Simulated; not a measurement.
NaSi8O16: molecular dynamics (part 1 of 3)

System: NaSi8O16 (defect cell, 25 atoms in the cell).
Method: DFT PBE-D3(BJ), scalar-relativistic, plane waves, PAW, PAW set soft_1, spin-polarised.

The structure derives from an entry of the Crystallography Open Database. It belongs to a series of runs on one base structure; here: dynamics from the last frame of the run before. Figures and captions count atoms from 1; the log counts them from 0 in places.

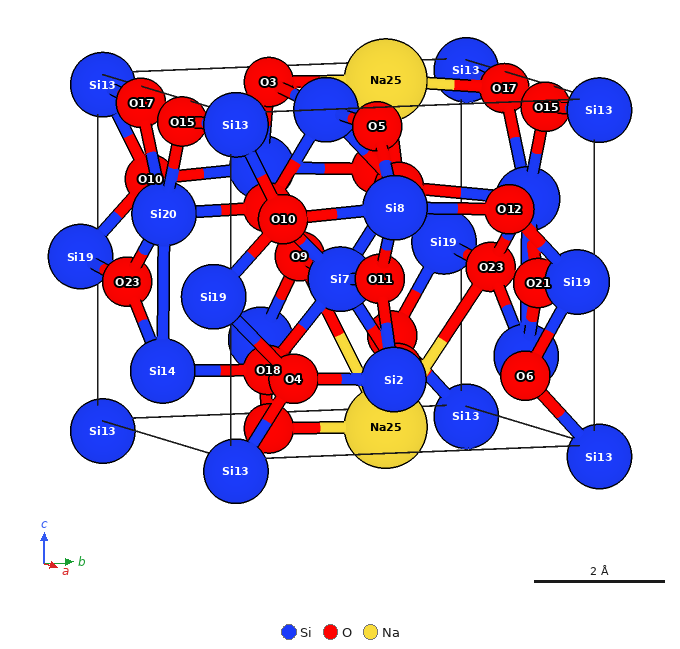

Figure 1. The structure as given in the input (ball-and-stick view of the cell of the calculation, seen slightly off an axis; atoms are numbered from 1 in the order of the input). An atom can appear more than once, as a periodic image.

Input:
```yaml
crystal:
  lattice:
    - [-4.2244, -4.2244, 0.0]
    - [4.2244, -4.2244, 0.0]
    - [0.0, 0.0, 5.3792]
  atoms:
    - { symbol: Si, position: [0.51949813, 0.4376931, -0.06412811] }
    - { symbol: Si, position: [-0.01887938, 0.45536815, 0.20985884] }
    - { symbol: O, position: [0.19555441, 0.39933787, -0.02008798] }
    - { symbol: O, position: [-0.04019674, 0.18713411, 0.22083589] }
    - { symbol: O, position: [0.80501614, 0.47394863, -0.08047659] }
    - { symbol: O, position: [-0.01392621, 0.81533129, 0.20612264] }
    - { symbol: Si, position: [0.49616202, 0.48600427, 0.44207874] }
    - { symbol: Si, position: [0.00872351, 0.44848614, 0.70927014] }
    - { symbol: O, position: [0.20056871, 0.48253991, 0.47408934] }
    - { symbol: O, position: [-0.01069125, 0.14738407, 0.68688229] }
    - { symbol: O, position: [0.80144791, 0.48257138, 0.47856806] }
    - { symbol: O, position: [0.00455178, 0.76458032, 0.69096684] }
    - { symbol: Si, position: [-0.03615418, 0.02725705, -0.0387096] }
    - { symbol: Si, position: [0.4909948, -0.00097006, 0.19721089] }
    - { symbol: O, position: [0.66752991, -0.01232101, -0.06174825] }
    - { symbol: O, position: [0.50562472, 0.63885148, 0.18039028] }
    - { symbol: O, position: [0.28912895, 0.01285683, -0.05283013] }
    - { symbol: O, position: [0.50913564, 0.28190151, 0.19012808] }
    - { symbol: Si, position: [-0.02431179, -0.0384081, 0.46922284] }
    - { symbol: Si, position: [0.49339164, 0.00179955, 0.65137437] }
    - { symbol: O, position: [0.69523168, -0.04300906, 0.43395064] }
    - { symbol: O, position: [0.45182828, 0.6632167, 0.69574836] }
    - { symbol: O, position: [0.28642416, -0.02398641, 0.43223417] }
    - { symbol: O, position: [0.51607445, 0.27978552, 0.66037063] }
    - { symbol: Na, position: [0.24100311, 0.70389064, 0.97697282], spin: 1.0 }
magnetization:
  spin_polarized: true
basis:
  ecutwfc: 420.0
kpoints:
  mp_grid: { grid: [2, 2, 2] }
hamiltonian:
  xc: pbe
  dispersion: d3bj
  pseudopotentials: { kind: paw, paw: { folder: soft_1 } }
scf:
  occupations: { method: fermi_dirac, width: 0.02 }
  lower_state_search: "off"
md:
  timestep: 1
  n_steps: 130
  ensemble: nvt_langevin
  temperature: 2100.0
  initial_velocities: maxwell_boltzmann
  seed: 713078
  friction: 0.05
```

Command:
```bash
dft run input.yaml --threads 2 --pin off --max-ram 5120MiB --backend cpu --events-out ev --progress --plain --runs-dir out
```

The program's output:
```
Warning: md: disabling space-group detection — thermal motion breaks the input geometry's symmetry, so no spatial operation reduces the k-mesh or symmetrises the density; time reversal is kept, so that k and −k are solved as one point where they differ and the mesh holds both, and exact exchange and, on two spinor components, a DFT+U term hold to it where the run has them: on two components no moment then forms, and a state that bears one, which a typed moment (crystal.atoms[].spin; refused beside efield: under a hybrid functional) reaches, can lie lower, under hf by electronvolts; crystal.symmetry.detect: false (a key that needs symmetry detection or time reversal refuses this as the deck is read) with time_reversal: false beside it drops time reversal too
Engine: dft, aarch64-unknown-linux-gnu
Pseudopotentials: kind: paw
Pseudopotential: Si, paw, valence charge 4, recommended cutoff 420 eV (normal), [file]
Pseudopotential: O, paw, valence charge 6, recommended cutoff 420 eV (normal), [file]
Pseudopotential: Na, paw, valence charge 9, recommended cutoff 420 eV (normal), [file]
Functional definition: PBE
  parameter kappa = 0.804
  parameter beta = 0.06672455060314922
  exchange = pbe_x(kappa = kappa, mu = beta*pi^2/3)
  correlation = pbe_c(beta = beta)
Crystal: 25 atoms, lattice volume = 191.990 Å³
Basis set: ecut = 420 eV, 3713 PW (Γ), exchange–correlation on 80×80×72 points (8 copies of the dense FFT grid, shifted against one another)
Bands: 94, of which v1, the nominal top of the filled ones, is band 69 counted from 1 (68 counted from 0)
Symmetry: 1 space group operations
k-points: 8
Non-local potential: Si, projectors of the file, l = 0: 2, l = 1: 2, l = 2: 1
Non-local potential: O, projectors of the file, l = 0: 2, l = 1: 2, l = 2: 1
Non-local potential: Na, projectors of the file, l = 0: 3, l = 1: 2, l = 2: 1
PAW form: soft (Blöchl's): semilocal exchange-correlation on the pseudo side does not see the compensation charge
PAW one-centre angular grid: Si, 110 points (default); XC on 64 Gauss nodes
PAW one-centre angular grid: O, 110 points (default); XC on 64 Gauss nodes
PAW one-centre angular grid: Na, 110 points (default); XC on 64 Gauss nodes
Initial density: superposition of atomic densities (chi_scale 0.1, normalization cell, long waves kept (reshape's long-wave potential 0.15 eV rms))
Starting moments: Σ|m| = 1 μB on 1 of 25 sites
Initial wavefunctions: pseudopotential atomic-orbital guess
Functional: x = pbe(κ = 0.804, μ = 0.2195149727645171), c = pbe(β = 0.06672455060314922)
SCF iter   1: F=—  HF=-15679.535123 eV  |F-HF|=—  |Δ(HF+E_count)|=         —  Δρ=9.12e-2 (↑7.27e-2 ↓9.12e-2)  dr2=4.14e1  dr2_m=2.02e0  M=0.018 μB ∫|m|=0.066 μB  β_m=0.30  ethr=3.10e-3  ⟨swp⟩=6.6  Hψ=7016  notcnv=0  defer=155
preconditioner: auto → Resta (q_TF=auto, 2.579 Å⁻¹)  ε∞=3.6  [insulator: Δε(μ)=0.089 eV  Ē_g=18.876 eV  σ=0.020 eV  W_gap=0.80  n_scr=56 (ndim 8)  ℏωp=30.4 eV  f_vac=0.000  D(μ)=1.83/eV (n_scr^D=6)  ε∞_Penn≈3.6]
spin=Collinear: Resta preconditioning applied to the charge; magnetization (m = ρ↑ − ρ↓) channel mixes plain (no charge-response kernel on spin).
SCF iter   2: F=—  HF=-15670.839583 eV  |F-HF|=—  |Δ(HF+E_count)|=    8.70e0  Δρ=5.32e-2 (↑3.83e-2 ↓5.32e-2)  dr2=1.32e1  dr2_m=1.01e0  M=0.022 μB ∫|m|=0.057 μB  β_m=0.30  ethr=3.10e-3  ⟨swp⟩=3.0  Hψ=3001  notcnv=0  defer=320
SCF iter   3: F=—  HF=-15667.574190 eV  |F-HF|=—  |Δ(HF+E_count)|=    3.27e0  Δρ=2.70e-2 (↑2.23e-2 ↓2.70e-2)  dr2=1.70e0  dr2_m=5.05e-1  M=0.016 μB ∫|m|=0.045 μB  β_m=0.30  ethr=3.10e-3  ⟨swp⟩=4.0  Hψ=2706  notcnv=0  defer=316
SCF iter   4: F=—  HF=-15667.306381 eV  |F-HF|=—  |Δ(HF+E_count)|=   2.68e-1  Δρ=1.38e-2 (↑1.38e-2 ↓1.37e-2)  dr2=2.71e-1  dr2_m=2.55e-1  M=0.005 μB ∫|m|=0.030 μB  β_m=0.30  ethr=1.24e-3  ⟨swp⟩=4.2  Hψ=2875  notcnv=0  defer=289
SCF iter   5: F=—  HF=-15667.305271 eV  |F-HF|=—  |Δ(HF+E_count)|=   1.11e-3  Δρ=9.98e-3 (↑9.98e-3 ↓8.25e-3)  dr2=7.66e-2  dr2_m=1.29e-1  M=0.005 μB ∫|m|=0.024 μB  β_m=0.30  ethr=1.98e-4  ⟨swp⟩=3.7  Hψ=2142  notcnv=0  defer=283
SCF iter   6: F=—  HF=-15667.313953 eV  |F-HF|=—  |Δ(HF+E_count)|=   8.68e-3  Δρ=6.55e-3 (↑6.55e-3 ↓6.00e-3)  dr2=2.15e-2  dr2_m=6.54e-2  M=0.014 μB ∫|m|=0.025 μB  β_m=0.30  ethr=5.59e-5  ⟨swp⟩=3.0  Hψ=2531  notcnv=0  defer=283
Mixer restart at iter 6: flushing history
spin-set hold released at iteration 6 (site moments contracting): the magnetisation degrees of freedom join the quasi-Newton model from the next iteration; the mixer history was flushed
SCF iter   7: F=—  HF=-15667.318715 eV  |F-HF|=—  |Δ(HF+E_count)|=   4.76e-3  Δρ=4.61e-3 (↑4.61e-3 ↓4.25e-3)  dr2=4.00e-3  dr2_m=3.32e-2  M=0.012 μB ∫|m|=0.021 μB  β_m=0.60  ethr=1.57e-5  ⟨swp⟩=2.1  Hψ=1344  notcnv=0  defer=283
SCF iter   8: F=—  HF=-15667.329601 eV  |F-HF|=—  |Δ(HF+E_count)|=   1.09e-2  Δρ=1.68e-3 (↑1.68e-3 ↓1.64e-3)  dr2=3.77e-2  dr2_m=1.09e-3  M=0.013 μB ∫|m|=0.016 μB  β_m=0.50  ethr=2.92e-6  ⟨swp⟩=2.4  Hψ=2453  notcnv=0  defer=283
SCF iter   9: F=—  HF=-15667.325887 eV  |F-HF|=—  |Δ(HF+E_count)|=   3.71e-3  Δρ=1.28e-4 (↑1.28e-4 ↓9.95e-5)  dr2=1.00e-4  dr2_m=4.68e-6  M=0.012 μB ∫|m|=0.013 μB  β_m=0.74  ethr=2.92e-6  ⟨swp⟩=2.7  Hψ=2465  notcnv=0  defer=279
SCF iter  10: F=—  HF=-15667.325927 eV  |F-HF|=—  |Δ(HF+E_count)|=   4.07e-5  Δρ=5.22e-5 (↑5.22e-5 ↓3.99e-5)  dr2=1.83e-5  dr2_m=5.32e-7  M=0.013 μB ∫|m|=0.014 μB  β_m=0.87  ethr=7.33e-8  ⟨swp⟩=2.1  Hψ=2302  notcnv=0  defer=279
SCF iter  11: F=—  HF=-15667.325746 eV  |F-HF|=—  |Δ(HF+E_count)|=   1.82e-4  Δρ=2.38e-5 (↑2.38e-5 ↓2.27e-5)  dr2=2.29e-6  dr2_m=1.46e-7  M=0.014 μB ∫|m|=0.015 μB  β_m=0.79  ethr=1.33e-8  ⟨swp⟩=2.0  Hψ=2461  notcnv=0  defer=279
SCF iter  12: F=—  HF=-15667.325746 eV  |F-HF|=—  |Δ(HF+E_count)|=   3.82e-8  Δρ=1.20e-5 (↑1.20e-5 ↓1.10e-5)  dr2=2.78e-7  dr2_m=1.38e-7  M=0.015 μB ∫|m|=0.016 μB  β_m=0.90  ethr=1.67e-9  ⟨swp⟩=2.0  Hψ=2141  notcnv=0  defer=279
SCF iter  13: F=—  HF=-15667.325746 eV  |F-HF|=—  |Δ(HF+E_count)|=   5.33e-7  Δρ=9.44e-6 (↑9.44e-6 ↓9.09e-6)  dr2=2.75e-8  dr2_m=1.43e-7  M=0.016 μB ∫|m|=0.017 μB  β_m=0.95  ethr=7.30e-11  ⟨swp⟩=4.2  Hψ=4621  notcnv=0
SCF iter  14: F=—  HF=-15667.325747 eV  |F-HF|=—  |Δ(HF+E_count)|=   5.11e-7  Δρ=9.68e-6 (↑9.68e-6 ↓9.47e-6)  dr2=9.42e-9  dr2_m=1.58e-7  M=0.017 μB ∫|m|=0.018 μB  β_m=0.97  ethr=2.01e-11  ⟨swp⟩=4.0  Hψ=4538  notcnv=0
SCF iter  15: F=—  HF=-15667.325747 eV  |F-HF|=—  |Δ(HF+E_count)|=   4.27e-7  Δρ=1.03e-5 (↑1.03e-5 ↓9.66e-6)  dr2=6.96e-9  dr2_m=1.74e-7  M=0.018 μB ∫|m|=0.020 μB  β_m=0.99  ethr=6.88e-12  ⟨swp⟩=4.0  Hψ=4464  notcnv=0
SCF iter  16: F=—  HF=-15667.325747 eV  |F-HF|=—  |Δ(HF+E_count)|=   4.42e-7  Δρ=9.73e-6 (↑9.73e-6 ↓9.24e-6)  dr2=4.05e-9  dr2_m=1.58e-7  M=0.017 μB ∫|m|=0.018 μB  β_m=0.99  ethr=5.08e-12  ⟨swp⟩=4.0  Hψ=4398  notcnv=0
SCF iter  17: F=—  HF=-15667.325745 eV  |F-HF|=—  |Δ(HF+E_count)|=   1.24e-6  Δρ=8.25e-6 (↑8.25e-6 ↓7.59e-6)  dr2=7.68e-9  dr2_m=1.10e-7  M=0.013 μB ∫|m|=0.014 μB  β_m=1.00  ethr=2.95e-12  ⟨swp⟩=5.0  Hψ=5287  notcnv=0
iter 18 did not close the SCF: its close was put off for a magnetic moment that had not settled (scf_convergence_deferred on its scf_iter line)
SCF iter  18: F=-15667.325745 eV  HF=-15667.325744 eV  |F-HF|=1.04e-7  |Δ(HF+E_count)|=   9.71e-7  Δρ=6.18e-6 (↑6.18e-6 ↓6.01e-6)  dr2=1.70e-9  dr2_m=6.49e-8  M=0.009 μB ∫|m|=0.010 μB  β_m=1.00  ethr=2.95e-12  ⟨swp⟩=5.0  Hψ=5305  notcnv=0
iter 19 did not close the SCF: its close was put off for a magnetic moment that had not settled (scf_convergence_deferred on its scf_iter line)
SCF iter  19: F=-15667.325744 eV  HF=-15667.325744 eV  |F-HF|=3.74e-8  |Δ(HF+E_count)|=   3.35e-7  Δρ=4.47e-6 (↑3.82e-6 ↓4.47e-6)  dr2=1.03e-8  dr2_m=2.77e-8  M=0.005 μB ∫|m|=0.005 μB  β_m=1.00  ethr=1.24e-12  ⟨swp⟩=1.0  Hψ=5758  notcnv=0
iter 20 did not close the SCF: its close was put off for a magnetic moment that had not settled (scf_convergence_deferred on its scf_iter line)
SCF iter  20: F=-15667.325745 eV  HF=-15667.325745 eV  |F-HF|=5.27e-8  |Δ(HF+E_count)|=   5.52e-7  Δρ=4.72e-6 (↑4.31e-6 ↓4.72e-6)  dr2=4.73e-9  dr2_m=3.51e-8  M=0.008 μB ∫|m|=0.009 μB  β_m=1.00  ethr=1.24e-12  ⟨swp⟩=1.0  Hψ=5756  notcnv=0
iter 21 did not close the SCF: its close was put off for a magnetic moment that had not settled (scf_convergence_deferred on its scf_iter line)
SCF iter  21: F=-15667.325744 eV  HF=-15667.325744 eV  |F-HF|=1.00e-8  |Δ(HF+E_count)|=   2.38e-7  Δρ=3.87e-6 (↑3.87e-6 ↓3.01e-6)  dr2=2.24e-8  dr2_m=1.86e-8  M=0.006 μB ∫|m|=0.006 μB  β_m=1.00  ethr=1.24e-12  ⟨swp⟩=1.0  Hψ=5544  notcnv=0
iter 22 did not close the SCF: its close was put off for a magnetic moment that had not settled (scf_convergence_deferred on its scf_iter line)
SCF iter  22: F=-15667.325744 eV  HF=-15667.325744 eV  |F-HF|=2.26e-8  |Δ(HF+E_count)|=   3.06e-7  Δρ=1.45e-6 (↑1.45e-6 ↓9.13e-7)  dr2=2.71e-8  dr2_m=3.41e-10  M=0.001 μB ∫|m|=0.001 μB  β_m=1.00  ethr=1.24e-12  ⟨swp⟩=1.0  Hψ=5773  notcnv=0
SCF iter  23: F=-15667.325744 eV  HF=-15667.325744 eV  |F-HF|=1.48e-9  |Δ(HF+E_count)|=   6.87e-9  Δρ=5.03e-7 (↑5.03e-7 ↓3.65e-7)  dr2=1.93e-9  dr2_m=5.12e-11  M=0.000 μB ∫|m|=0.000 μB  ethr=1.24e-12  ⟨swp⟩=1.0  Hψ=4494  notcnv=0
[...]
WARN: the starting moments were not kept: the SCF closed with an absolute magnetisation of 3.0e-4 μB, where they sum to 1 μB in size (1 site). That is at most 0.1 of that sum. Measured as dr2_m measures the in/out step, that magnetisation stands 6.3e-9 eV from none, at or under the dr2_threshold of 1.0e-7 eV: it is no larger than a step whose dr2_m would equal this threshold. The system may hold no moment; this SCF shows only that its start led to no more than that. To try another start: raise the starting moments (crystal.atoms[].spin, magnetization.per_species, magnetization.initial_magnetization, or on a non-collinear deck that types none of these the spinor_matrix: blocks that start its atoms; where the total moment is fixed, keep their sum and leave initial_magnetization as it is; typed ones take the place of any that the run laid by itself, positive ones on a crystal's lanthanoids without a Hubbard term where scf.initial_density.shell_occupations: [] is typed) or, if the notice of its spin-set hold's release reads "site moments contracting" or "site moments show no strong build", lengthen the hold (scf.mixing.spin_hold: { on: { confirm: 4 } }). Each may lead to a state that holds a moment. A second SCF, from the converged charge density, with the starting moments and any scf.initial_density.shell_occupations laid on it anew, would have followed, and was not run: the deck does not ask for one (magnetization.retry_lost_moments is false, the default). To let it run, set magnetization.retry_lost_moments: true and run the deck again, where that key's refused combinations let it; where memory then withholds it, that run's warning says so.
The SCF converged. Along the directions that its mixing steps explored, a Ritz value of the dielectric operator 1 − χ₀K read negative at each of the last 4 readings (its real part and the size of its imaginary part sum to between -0.084 and -0.082).
  greatest PAW one-centre occupation: 1.003 electrons in one spin orbital (limit 2), on the Na atom at site 24 (counted from 0), in its partial waves of l = 1
md step     0: t =     0.00 fs  T =  2016.0 K  F+E_penalty+E_count = -15667.32574411 eV  E_kin = 6.514704 eV  (23 SCF iters)
Initial density: handed on by an earlier stage of this run
Starting moments: Σ|m| = 1 μB on 1 of 25 sites; this step starts from the density that it was given
Initial wavefunctions: those handed on with the density
preconditioner: auto → Resta (q_TF=auto, 2.579 Å⁻¹)  ε∞=3.8  [insulator: Δε(μ)=0.067 eV  Ē_g=18.610 eV  σ=0.020 eV  W_gap=0.69  n_scr=56 (ndim 8)  ℏωp=31.1 eV  f_vac=0.000  D(μ)=3.40/eV (n_scr^D=18)  ε∞_Penn≈3.8]
spin=Collinear: Resta preconditioning applied to the charge; magnetization (m = ρ↑ − ρ↓) channel mixes plain (no charge-response kernel on spin).
the starting moments were not kept: the SCF closed with an absolute magnetisation of 2.7e-4 μB, where they sum to 1 μB in size (1 site). That is at most 0.1 of that sum. Measured as dr2_m measures the in/out step, that magnetisation stands 5.5e-9 eV from none, at or under the dr2_threshold of 1.0e-7 eV: it is no larger than a step whose dr2_m would equal this threshold.
md step     1: t =     1.00 fs  T =  1877.5 K  F+E_penalty+E_count = -15667.22093878 eV  E_kin = 6.067061 eV  (8 SCF iters)
[... from here on the SCF iterations and repeated set-up lines of each step are left out, up to the last step ...]
md step     2: t =     2.00 fs  T =  1912.9 K  F+E_penalty+E_count = -15667.07682601 eV  E_kin = 6.181476 eV  (9 SCF iters)
md step     3: t =     3.00 fs  T =  1906.8 K  F+E_penalty+E_count = -15666.93653313 eV  E_kin = 6.161798 eV  (17 SCF iters)
md step     4: t =     4.00 fs  T =  1966.9 K  F+E_penalty+E_count = -15666.80779473 eV  E_kin = 6.356107 eV  (19 SCF iters)
md step     5: t =     5.00 fs  T =  1872.6 K  F+E_penalty+E_count = -15666.71031249 eV  E_kin = 6.051189 eV  (22 SCF iters)
md step     6: t =     6.00 fs  T =  2012.7 K  F+E_penalty+E_count = -15666.65592342 eV  E_kin = 6.504018 eV  (22 SCF iters)
md step     7: t =     7.00 fs  T =  1885.4 K  F+E_penalty+E_count = -15666.63359166 eV  E_kin = 6.092827 eV  (14 SCF iters)
md step     8: t =     8.00 fs  T =  1853.3 K  F+E_penalty+E_count = -15666.68409638 eV  E_kin = 5.988925 eV  (13 SCF iters)
md step     9: t =     9.00 fs  T =  2050.6 K  F+E_penalty+E_count = -15666.78867175 eV  E_kin = 6.626502 eV  (8 SCF iters)
md step    10: t =    10.00 fs  T =  2275.5 K  F+E_penalty+E_count = -15666.87572527 eV  E_kin = 7.353237 eV  (8 SCF iters)
md step    11: t =    11.00 fs  T =  2557.1 K  F+E_penalty+E_count = -15666.93339607 eV  E_kin = 8.263333 eV  (8 SCF iters)
md step    12: t =    12.00 fs  T =  2295.1 K  F+E_penalty+E_count = -15666.93424266 eV  E_kin = 7.416652 eV  (8 SCF iters)
md step    13: t =    13.00 fs  T =  2280.8 K  F+E_penalty+E_count = -15666.86617737 eV  E_kin = 7.370434 eV  (8 SCF iters)
md step    14: t =    14.00 fs  T =  2301.5 K  F+E_penalty+E_count = -15666.71860394 eV  E_kin = 7.437216 eV  (8 SCF iters)
md step    15: t =    15.00 fs  T =  1932.3 K  F+E_penalty+E_count = -15666.52321397 eV  E_kin = 6.244323 eV  (8 SCF iters)
md step    16: t =    16.00 fs  T =  1727.2 K  F+E_penalty+E_count = -15666.31485340 eV  E_kin = 5.581320 eV  (8 SCF iters)
md step    17: t =    17.00 fs  T =  1647.2 K  F+E_penalty+E_count = -15666.12555011 eV  E_kin = 5.323085 eV  (8 SCF iters)
md step    18: t =    18.00 fs  T =  1678.8 K  F+E_penalty+E_count = -15665.98143904 eV  E_kin = 5.425027 eV  (8 SCF iters)
md step    19: t =    19.00 fs  T =  1723.5 K  F+E_penalty+E_count = -15665.85686631 eV  E_kin = 5.569410 eV  (8 SCF iters)
md step    20: t =    20.00 fs  T =  1443.4 K  F+E_penalty+E_count = -15665.75118215 eV  E_kin = 4.664406 eV  (8 SCF iters)
md step    21: t =    21.00 fs  T =  1582.1 K  F+E_penalty+E_count = -15665.64654047 eV  E_kin = 5.112483 eV  (8 SCF iters)
md step    22: t =    22.00 fs  T =  1654.4 K  F+E_penalty+E_count = -15665.55866790 eV  E_kin = 5.346346 eV  (7 SCF iters)
md step    23: t =    23.00 fs  T =  1738.9 K  F+E_penalty+E_count = -15665.49216602 eV  E_kin = 5.619219 eV  (8 SCF iters)
md step    24: t =    24.00 fs  T =  1527.0 K  F+E_penalty+E_count = -15665.40859741 eV  E_kin = 4.934363 eV  (7 SCF iters)
md step    25: t =    25.00 fs  T =  1624.2 K  F+E_penalty+E_count = -15665.37590980 eV  E_kin = 5.248741 eV  (7 SCF iters)
md step    26: t =    26.00 fs  T =  1786.1 K  F+E_penalty+E_count = -15665.43505015 eV  E_kin = 5.771842 eV  (8 SCF iters)
md step    27: t =    27.00 fs  T =  1936.1 K  F+E_penalty+E_count = -15665.53663902 eV  E_kin = 6.256417 eV  (8 SCF iters)
md step    28: t =    28.00 fs  T =  1965.5 K  F+E_penalty+E_count = -15665.69967560 eV  E_kin = 6.351629 eV  (8 SCF iters)
md step    29: t =    29.00 fs  T =  1981.9 K  F+E_penalty+E_count = -15665.94935583 eV  E_kin = 6.404430 eV  (8 SCF iters)
md step    30: t =    30.00 fs  T =  1967.6 K  F+E_penalty+E_count = -15666.21057883 eV  E_kin = 6.358383 eV  (8 SCF iters)
md step    31: t =    31.00 fs  T =  1989.0 K  F+E_penalty+E_count = -15666.43810993 eV  E_kin = 6.427605 eV  (13 SCF iters)
md step    32: t =    32.00 fs  T =  2448.9 K  F+E_penalty+E_count = -15666.64462814 eV  E_kin = 7.913497 eV  (12 SCF iters)
md step    33: t =    33.00 fs  T =  2436.4 K  F+E_penalty+E_count = -15666.79846853 eV  E_kin = 7.873346 eV  (13 SCF iters)
md step    34: t =    34.00 fs  T =  2764.7 K  F+E_penalty+E_count = -15666.84104576 eV  E_kin = 8.934110 eV  (14 SCF iters)
md step    35: t =    35.00 fs  T =  2545.0 K  F+E_penalty+E_count = -15666.79023208 eV  E_kin = 8.224147 eV  (12 SCF iters)
md step    36: t =    36.00 fs  T =  2535.6 K  F+E_penalty+E_count = -15666.66121712 eV  E_kin = 8.193948 eV  (20 SCF iters)
md step    37: t =    37.00 fs  T =  2290.7 K  F+E_penalty+E_count = -15666.44804638 eV  E_kin = 7.402506 eV  (8 SCF iters)
md step    38: t =    38.00 fs  T =  2173.9 K  F+E_penalty+E_count = -15666.21822858 eV  E_kin = 7.024995 eV  (9 SCF iters)
preconditio
[...]
SCF 131 converged in 15 iterations: F = -15664.709140 eV  dr2 = 1.40e-10
md step   130: t =   130.00 fs  T =  2060.5 K  F+E_penalty+E_count = -15664.70914017 eV  E_kin = 6.658422 eV  (15 SCF iters)
```

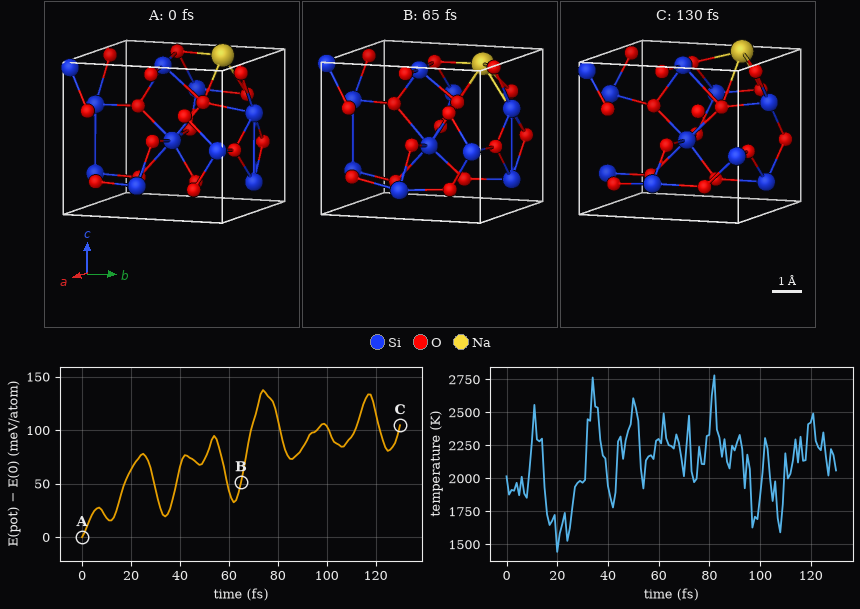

Figure 2. Frames of the molecular dynamics (ball-and-stick, simulation cell, seen slightly off an axis) above the curves, on which the letters mark them. The trajectory kept here has 131 frames over 130 fs. The temperature starts at 2016 K, ranges from 1443 to 2781 K and averages 2153 K over the second half. The potential energy ends 104.7 meV/atom above its first value. With the common drift removed, the root-mean-square displacement is 0.23 Å, and O3 has moved furthest (0.41 Å).

Time and hardware: the PBE-D3(BJ) dynamics run behind this (25 atoms in its input) took 32 min of wall time on 2 threads of Arm Neoverse V1, with a peak memory of 0.68 GiB. The host was shared, so the time is rough. The program was a development build.
